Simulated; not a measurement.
## Run report: B16HN16 (charge +1), single-point calculation

- system: B16HN16 (defect cell, 33 atoms in the cell, total charge +1)
- method: DFT, PBE, dispersion d3bj, plane waves, PAW, no spin polarisation

The structure derives from a Materials Project entry.

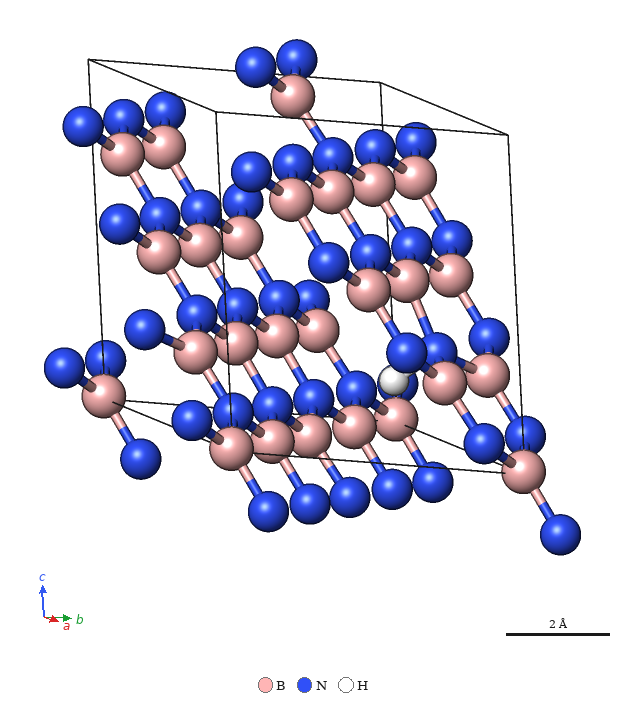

Figure 1. The structure as given in the input (ball-and-stick view of the cell of the calculation, seen slightly off an axis; bonded neighbours outside the cell are drawn too). An atom can appear more than once, as a periodic image.

Input:
```yaml
crystal:
  lattice:
    - [-5.0122276274, 2.8938109699, 3.2948837584]
    - [0.0, -5.7876219398, 3.2948837584]
    - [5.0122276274, 2.8938109699, 3.2948837584]
  atoms:
    - { symbol: B, position: [0.2459523806, 0.7461138733, 1.0070561097] }
    - { symbol: B, position: [0.4864543133, 0.487846901, 0.9994604541] }
    - { symbol: B, position: [0.7446609786, 0.2472797098, 1.0069907559] }
    - { symbol: B, position: [0.9999551267, 0.7406100381, 0.252197672] }
    - { symbol: B, position: [0.996113877, 0.997500177, 1.0079565312] }
    - { symbol: B, position: [0.2457490073, 0.4952432256, 0.2575356007] }
    - { symbol: B, position: [0.4938171072, 0.2471103559, 0.2575072163] }
    - { symbol: B, position: [0.7393640841, 0.7407735812, 0.513158289] }
    - { symbol: B, position: [0.739129467, 1.0012447868, 0.2521199231] }
    - { symbol: B, position: [0.9960043989, 0.4962444397, 0.5090052775] }
    - { symbol: B, position: [0.2451565574, 0.2465447478, 0.508007971] }
    - { symbol: B, position: [0.4940275927, 0.746103166, 0.7589591095] }
    - { symbol: B, position: [0.4948647619, 0.9974110502, 0.509023715] }
    - { symbol: B, position: [0.7446778785, 0.4953889977, 0.7589135357] }
    - { symbol: B, position: [0.9950693558, 0.2466050303, 0.758221545] }
    - { symbol: B, position: [0.2452426733, 0.996480618, 0.7582483859] }
    - { symbol: "N", position: [0.5790022121, 0.0812246895, 0.3421274023] }
    - { symbol: "N", position: [0.8018745725, 0.803232769, 0.3149195404] }
    - { symbol: "N", position: [0.0798833454, 0.5804406291, 0.3421727889] }
    - { symbol: "N", position: [0.3274243298, 0.0786837532, 0.5902977687] }
    - { symbol: "N", position: [0.3283092767, 0.3297073631, 0.341227629] }
    - { symbol: "N", position: [0.579288379, 0.8308084018, 0.5931368262] }
    - { symbol: "N", position: [0.8293662381, 0.5806320931, 0.5930862962] }
    - { symbol: "N", position: [0.0773716824, 0.0787652125, 0.8405086918] }
    - { symbol: "N", position: [0.0772627281, 0.3287873816, 0.5902703021] }
    - { symbol: "N", position: [0.3285149337, 0.8298294281, 0.841529126] }
    - { symbol: "N", position: [0.5752994183, 0.5766899536, 0.8387345518] }
    - { symbol: "N", position: [0.829250691, 0.0813463106, 0.0921250678] }
    - { symbol: "N", position: [0.8283707866, 0.329842971, 0.8414579623] }
    - { symbol: "N", position: [0.0800580604, 0.8307514405, 0.0922333654] }
    - { symbol: "N", position: [0.3256808238, 0.576650084, 0.0882546595] }
    - { symbol: "N", position: [0.5752476361, 0.3270546309, 0.0882477681] }
    - { symbol: H, position: [0.6957494951, 0.6969598854, 0.2091008427] }
  host:
    lattice:
      - [1.2530569068, 0.7234527425, 3.2948837584]
      - [-1.2530569068, 0.7234527425, 3.2948837584]
      - [0.0, -1.446905485, 3.2948837584]
    atoms:
      - { symbol: B, position: [0.9996975441, 0.9996975441, 0.9996975441] }
      - { symbol: "N", position: [0.3327354559, 0.3327354559, 0.3327354559] }
  symmetry: { detect: false }
total_charge: 1
basis:
  ecutwfc: 420
  xc_grid: 2
kpoints:
  mp_grid: { grid: [2, 2, 2], shift: [0.5, 0.5, 0.5] }
hamiltonian:
  xc: pbe
  dispersion: d3bj
scf:
  occupations: { method: gaussian, width: 0.01 }
output:
  forces: true
  eigenvalues: true
```

Launch command:
```bash
dft run input.yaml --threads 4 --pin off --max-ram 10240MiB --backend cpu --events-out ev --progress --plain --runs-dir out
```

The program's output:
```
Engine: dft, aarch64-unknown-linux-gnu
Pseudopotentials: kind: paw
Pseudopotential: B, paw, valence charge 3, recommended cutoff 420 eV (normal), B.paw
Pseudopotential: N, paw, valence charge 5, recommended cutoff 420 eV (normal), N.paw
Pseudopotential: H, paw, valence charge 1, recommended cutoff 420 eV (normal), H.paw
Functional definition: PBE
  parameter kappa = 0.804
  parameter beta = 0.06672455060314922
  exchange = pbe_x(kappa = kappa, mu = beta*pi^2/3)
  correlation = pbe_c(beta = beta)
Crystal: 33 atoms, lattice volume = 286.743 Å³
Basis set: ecut = 420 eV, 5603 PW (Γ), exchange–correlation on 90×90×90 points (8 copies of the dense FFT grid, shifted against one another)
Bands: 97, of which v1, the nominal top of the filled ones, is band 64 counted from 1 (63 counted from 0)
Symmetry: 1 space group operations
k-points: 4 of 8 (time reversal used)
Non-local potential: B, projectors of the file, l = 0: 2, l = 1: 2, l = 2: 1
Non-local potential: N, projectors of the file, l = 0: 2, l = 1: 2, l = 2: 1
Non-local potential: H, projectors of the file, l = 0: 2, l = 1: 1
PAW form: soft (Blöchl's): semilocal exchange-correlation on the pseudo side does not see the compensation charge
PAW one-centre angular grid: B, 110 points (default); XC on 64 Gauss nodes
PAW one-centre angular grid: N, 110 points (default); XC on 64 Gauss nodes
PAW one-centre angular grid: H, 110 points (default); XC on 64 Gauss nodes
Initial density: superposition of atomic densities (neutral atoms scaled as one to the charged cell's electrons: chi_scale 0, normalization atom), corrected by the library's trained network
Initial wavefunctions: pseudopotential atomic-orbital guess
Functional: x = pbe(κ = 0.804, μ = 0.2195149727645171), c = pbe(β = 0.06672455060314922)
SCF iter   1: F=—  HF=-8704.708248 eV  |F-HF|=—  |Δ(HF+E_count)|=         —  Δρ=9.90e-3  dr2=2.91e-1  ethr=1.77e-3  ⟨swp⟩=6.0  Hψ=1765  notcnv=0  defer=66
preconditioner: auto → Resta (q_TF=auto, 2.385 Å⁻¹)  ε∞=3.4  [insulator: Δε(μ)=4.718 eV  Ē_g=15.935 eV  σ=0.010 eV  W_gap=1.00  n_scr=74 (ndim 8)  ℏωp=24.8 eV  f_vac=0.002  D(μ)=0.00/eV (n_scr^D=0)  ε∞_Penn≈3.4]
SCF iter   2: F=—  HF=-8704.632316 eV  |F-HF|=—  |Δ(HF+E_count)|=   7.59e-2  Δρ=2.66e-3  dr2=2.28e-2  ethr=2.27e-4  ⟨swp⟩=2.8  Hψ=673  notcnv=0  defer=96
SCF iter   3: F=—  HF=-8704.630093 eV  |F-HF|=—  |Δ(HF+E_count)|=   2.22e-3  Δρ=1.25e-3  dr2=5.53e-3  ethr=1.78e-5  ⟨swp⟩=3.0  Hψ=584  notcnv=0  defer=4
automatic band count: iteration 3 solves 74 bands in place of 97: the levels show a gap, and the empty bands left out lie too high to hold charge; the band table lists the bands solved (type scf.n_extra_bands for more)
SCF iter   4: F=—  HF=-8704.629488 eV  |F-HF|=—  |Δ(HF+E_count)|=   6.05e-4  Δρ=2.21e-4  dr2=1.77e-4  ethr=4.32e-6  ⟨swp⟩=2.2  Hψ=512  notcnv=0  defer=4
SCF iter   5: F=—  HF=-8704.629564 eV  |F-HF|=—  |Δ(HF+E_count)|=   7.63e-5  Δρ=1.11e-4  dr2=3.17e-5  ethr=1.38e-7  ⟨swp⟩=2.0  Hψ=537  notcnv=0  defer=4
SCF iter   6: F=—  HF=-8704.629495 eV  |F-HF|=—  |Δ(HF+E_count)|=   6.95e-5  Δρ=2.89e-5  dr2=2.16e-6  ethr=2.48e-8  ⟨swp⟩=2.0  Hψ=548  notcnv=0  defer=4
SCF iter   7: F=—  HF=-8704.629498 eV  |F-HF|=—  |Δ(HF+E_count)|=   3.23e-6  Δρ=6.73e-6  dr2=1.14e-7  ethr=1.69e-9  ⟨swp⟩=2.0  Hψ=548  notcnv=0  defer=4
SCF iter   8: F=-8704.629498 eV  HF=-8704.629498 eV  |F-HF|=2.17e-8  |Δ(HF+E_count)|=   1.51e-7  Δρ=4.04e-6  dr2=4.25e-8  ethr=7.81e-11  ⟨swp⟩=10.2  Hψ=1189  notcnv=0
SCF 1 converged in 8 iterations: F = -8704.629498 eV  dr2 = 4.25e-8
  greatest PAW one-centre occupation: 0.798 electrons in one spin orbital (limit 2), on the N atom at site 29 (counted from 0), in its partial waves of l = 0
SCF converged after 8 iterations
Free energy (F): -8704.629498 eV
Harris-Foulkes:  -8704.629498 eV  (|F-HF|=2.17e-8)
Internal energy: -8704.629498 eV  (E = F + TS)
E sigma→0 (E₀):  -8704.629498 eV
Fermi energy:    6.982741 eV
--- Per-component energies (eV) ---
  E_band       = -298.362378
  E_kinetic    = 2932.792076
  E_local      = -5466.639164  (includes V_loc(G=0)·N_el)
  E_nonlocal   = 925.078259
  E_hartree    = 1752.824917
  E_xc         = -1475.069765
  E_vxc        = -1830.046887  (∫ρ·V_xc dr)
  E_paw        = -3308.720982  (= ΣΔE_a)
  E_vpaw       = -365.196777  (= ΣTr[D̂ρ^β])
  E_aug_tail   = 0.000395  (compensation charges beyond the density's cutoff)
  E_ewald      = -4060.209953
  E_disp       = -4.685281  (pairwise vdW)
  E_smearing   = -0.000000  (= −TS)
  E_closure    = 0.000000  (closes the sum)
  E_deformation_potential = 13.803573  (in the stress; not in F)
  Σ components = -8704.629498   (vs F -8704.629498, Δ=0.00e0)
--- Forces (eV/Å), atoms counted from 1 ---
  atom   1  B     -0.00282864     0.00266576    -0.00289231
  atom   2  B     -0.00156330     0.00015316     0.00154996
  atom   3  B      0.00064523    -0.00417060    -0.00330357
  atom   4  B      0.00297892     0.00485243    -0.00354195
  atom   5  B     -0.00013911    -0.00262379    -0.00297148
  atom   6  B     -0.00786022     0.00003527     0.00516257
  atom   7  B     -0.00390263    -0.00599405     0.00650155
  atom   8  B     -0.00388444     0.00329175    -0.00980423
  atom   9  B      0.00183508    -0.00140279    -0.00170433
  atom  10  B      0.00124125     0.00255702     0.00129432
  atom  11  B     -0.00121728    -0.00248429     0.00205740
  atom  12  B      0.00042141     0.00441542     0.00402782
  atom  13  B      0.00156398    -0.00060796     0.00145840
  atom  14  B      0.00534100     0.00032650     0.00324411
  atom  15  B      0.00282899    -0.00327736     0.00605658
  atom  16  B     -0.00018015     0.00112530     0.00805601
  atom  17  N      0.00202004     0.00142132    -0.00018998
  atom  18  N     -0.00126449    -0.00473305     0.01809535
  atom  19  N      0.00121290     0.00093898     0.00054261
  atom  20  N     -0.00018710     0.00059036    -0.00355874
  atom  21  N      0.00170305     0.00260146    -0.00227853
  atom  22  N      0.00472734    -0.00335166    -0.00321884
  atom  23  N     -0.00070652     0.00236746    -0.00125130
  atom  24  N     -0.00108688     0.00149124    -0.00363614
  atom  25  N     -0.00141272    -0.00046326    -0.00262594
  atom  26  N      0.00018883    -0.00009705    -0.00267550
  atom  27  N     -0.00860734    -0.00540648     0.00138665
  atom  28  N     -0.00084494     0.00202333     0.00087850
  atom  29  N     -0.00024355     0.00103338    -0.00071542
  atom  30  N     -0.00244225    -0.00054950    -0.00107677
  atom  31  N      0.01083049    -0.00311431     0.00154398
  atom  32  N      0.00228456     0.00804411     0.00014697
  atom  33  H     -0.00145843    -0.00166216    -0.01654747
  max |Σ_I F_I| component: 1.03e-5 eV/Å
--- Band table (eV) ---
  k-point 0: bands = ["-13.2833", "-12.3321", "-11.7219", "-11.7216", "-11.4694", "-11.4523", "-11.4522", "-10.5403", "-9.9032", "-9.7990", "-9.7986", "-9.7454", "-9.7451", "-9.6044", "-9.6043", "-9.5795", "-4.0197", "-4.0195", "-4.0118", "-3.0819", "-2.7680", "-2.7679", "-2.7160", "-2.7158", "-2.6885", "-2.1709", "-1.1078", "-1.1071", "-0.9823", "-0.9819", "-0.9169", "-0.8818", "-0.3312", "-0.3308", "-0.2332", "-0.1777", "-0.1776", "-0.1452", "0.0136", "0.4691", "0.4693", "0.7451", "0.7787", "0.7788", "1.3141", "1.8492", "1.8541", "1.8547", "1.9647", "1.9648", "2.0558", "2.1940", "2.1940", "2.5263", "3.5138", "3.5139", "3.7535", "3.7727", "3.7738", "3.8445", "3.8448", "3.9645", "3.9922", "3.9927", "9.2694", "9.8026", "9.8032", "9.9086", "10.5107", "10.5109", "10.6524", "10.6869", "10.6873", "11.3227"]
  k-point 1: bands = ["-13.2565", "-12.3848", "-12.0334", "-11.8701", "-11.3514", "-10.9127", "-10.8397", "-10.7231", "-10.4771", "-10.3335", "-10.0511", "-9.8007", "-9.6774", "-9.5990", "-9.2447", "-9.2009", "-3.6637", "-3.6183", "-3.5133", "-3.3785", "-3.3552", "-3.2572", "-2.9592", "-2.7589", "-2.4473", "-1.7978", "-1.6397", "-1.6057", "-1.5622", "-1.5143", "-1.3749", "-0.3784", "-0.1412", "-0.1141", "0.0932", "0.1476", "0.5041", "0.5720", "0.7079", "0.7131", "0.7593", "0.7830", "0.9415", "1.0546", "1.0694", "1.1639", "1.2940", "1.6317", "1.8258", "1.9485", "2.1412", "2.3101", "2.4880", "2.8971", "2.9211", "2.9973", "3.0721", "3.1313", "3.2843", "3.4301", "4.1089", "4.3665", "4.5720", "4.6961", "9.3320", "9.6211", "9.6918", "9.9053", "9.9742", "10.4996", "10.6372", "10.8281", "11.3607", "11.9493"]
  k-point 2: bands = ["-13.2565", "-12.3847", "-12.0336", "-11.8702", "-11.3511", "-10.9127", "-10.8396", "-10.7232", "-10.4770", "-10.3336", "-10.0518", "-9.8005", "-9.6773", "-9.5989", "-9.2446", "-9.2010", "-3.6638", "-3.6173", "-3.5141", "-3.3783", "-3.3555", "-3.2574", "-2.9585", "-2.7587", "-2.4481", "-1.7988", "-1.6396", "-1.6056", "-1.5620", "-1.5142", "-1.3746", "-0.3786", "-0.1410", "-0.1134", "0.0931", "0.1477", "0.5039", "0.5722", "0.7081", "0.7127", "0.7595", "0.7835", "0.9415", "1.0553", "1.0693", "1.1639", "1.2931", "1.6315", "1.8262", "1.9481", "2.1413", "2.3097", "2.4875", "2.8966", "2.9208", "2.9974", "3.0730", "3.1310", "3.2843", "3.4304", "4.1090", "4.3669", "4.5719", "4.6960", "9.3318", "9.6207", "9.6918", "9.9065", "9.9741", "10.4984", "10.6379", "10.8277", "11.3619", "11.9491"]
  k-point 3: bands = ["-13.2565", "-12.3849", "-12.0333", "-11.8701", "-11.3514", "-10.9128", "-10.8397", "-10.7232", "-10.4769", "-10.3337", "-10.0511", "-9.8006", "-9.6775", "-9.5992", "-9.2446", "-9.2009", "-3.6634", "-3.6177", "-3.5141", "-3.3786", "-3.3555", "-3.2573", "-2.9587", "-2.7586", "-2.4478", "-1.7982", "-1.6397", "-1.6057", "-1.5620", "-1.5142", "-1.3748", "-0.3785", "-0.1409", "-0.1137", "0.0930", "0.1474", "0.5041", "0.5722", "0.7082", "0.7129", "0.7594", "0.7832", "0.9417", "1.0549", "1.0695", "1.1638", "1.2933", "1.6316", "1.8257", "1.9483", "2.1414", "2.3098", "2.4877", "2.8969", "2.9209", "2.9975", "3.0725", "3.1312", "3.2845", "3.4303", "4.1088", "4.3667", "4.5721", "4.6960", "9.3319", "9.6208", "9.6919", "9.9063", "9.9740", "10.4987", "10.6376", "10.8281", "11.3615", "11.9491"]
```

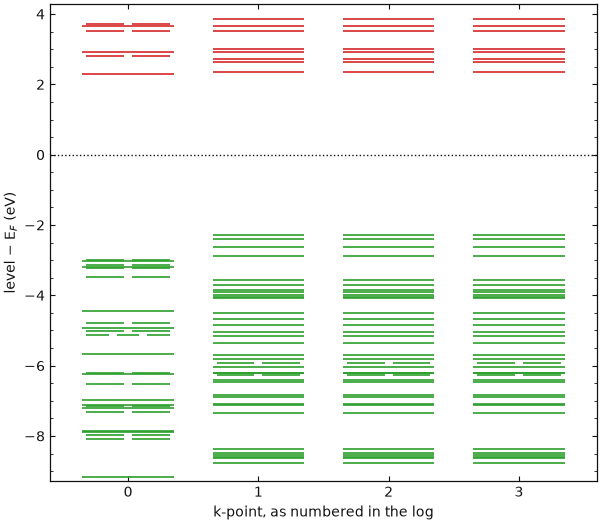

Figure 2. Kohn–Sham levels near the Fermi level (dotted) at the few k-points that the log prints; levels within 0.02 eV of each other stand side by side. Among these points the highest filled and lowest empty levels are 4.57 eV apart, which is the gap on the mesh.

Results in brief:

| quantity | value |
| --- | --- |
| outcome | converged |
| electrons treated | 128 |
| free energy | −8704.6295 eV |
| Fermi energy | 6.983 eV |
| gap on the k-point mesh | 4.57 eV |
| largest force (length of the vector) | 0.019 eV/Å |
| hardware | 4 threads of Arm Neoverse V2, 24 GiB of memory available, shared host |
| wall time | 3 s (CPU time 11 s) |
| peak memory | 0.75 GiB |

Notes:

Settings chosen away from the usual ones: crystal.symmetry set to {"detect": false}. The cell is charged and computed with a neutralising background, so its energy and pressure depend on the cell and aren't those of a real crystal.
